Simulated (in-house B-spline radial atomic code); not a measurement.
**B²⁺: convergence of RPA and G0W0 with the partial waves of the empty states**

How many partial waves does B²⁺ need? The cut on the empty states is raised step by step on a PBE0 start.

Method: RPA, second order, AC-SOSEX and G0W0 (contour deformation) on a non-relativistic mean field, all electrons; no spin-orbit coupling, Breit or QED terms. Code: an in-house B-spline radial atomic code, version 1.

### 1 What is computed

```
element        : boron (Z = 5)
charge         : +2
electrons      : 3
configuration  : [He] 2s1
Hamiltonian    : non-relativistic, point nucleus
values of lmax : 2, 3, 4, 5, 6, 7, 8, 9, 10, 11
```

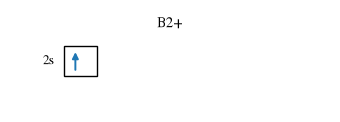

Outer shells as boxes.

### 2 The run with lmax = 2

Settings of the run:

```ini
Z = 5
electrons = 3.0
configuration = [He] 2s1
hamiltonian = nr
method = pbe0
lmax = 2
spin_polarised = True
box_radius = 17.55
intervals = 45
```

On the command line:

```sh
$ python run_gw.py task.json out
```

The settings of every run stand in task.json; they run in order.

Further steps of the session: The run with lmax = 3; The run with lmax = 4; The run with lmax = 5; The run with lmax = 6; The run with lmax = 7; The run with lmax = 8; The run with lmax = 9; The run with lmax = 10; The run with lmax = 11.

**Question.** What will these runs give? Wanted: highest level, mean field; highest level, G0W0; RPA correlation energy; RPA+SOSEX.

The runs gave:

| quantity | value |
| --- | --- |
| highest level, mean field (range over the runs) | -34.0547 eV |
| highest level, G0W0 (range over the runs) | -38.8784 to -38.8697 eV |
| RPA correlation energy | -0.1217 to -0.1213 hartree |
| RPA+SOSEX | -0.0470 to -0.0469 hartree |
| measured ionisation energy (2s shell) | 37.931 eV (NIST Atomic Spectra Database, ionization energies) |
| G0W0 removal energy less that value | +0.939 to +0.948 eV |

**Reading.** At lmax = 2 the plain sum holds 95.6 % of the last extrapolated value, at lmax = 11 it holds 99.9 %. With the tail added, the runs differ from the last by up to 0.3 %, and from lmax = 2 on all values lie within 0.5 % of the last; the plain sum reaches 99 % at lmax = 4. The extrapolated value still moves by 0.0022 millihartree in the last step. The G0W0 level varies by 0.0087 eV over the range. At the highest cut G0W0 misses the measured ionisation energy, 37.931 eV, by +0.948 eV (+2.5 %).

**Sources of the measured values.**

NIST Atomic Spectra Database, ionization energies reports: ionisation energy of B²⁺ 37.9306 eV.

Run times: 10 timed runs behind this took 0.2 to 0.5 s of wall time each (median 0.35 s), on one thread (processor not recorded).
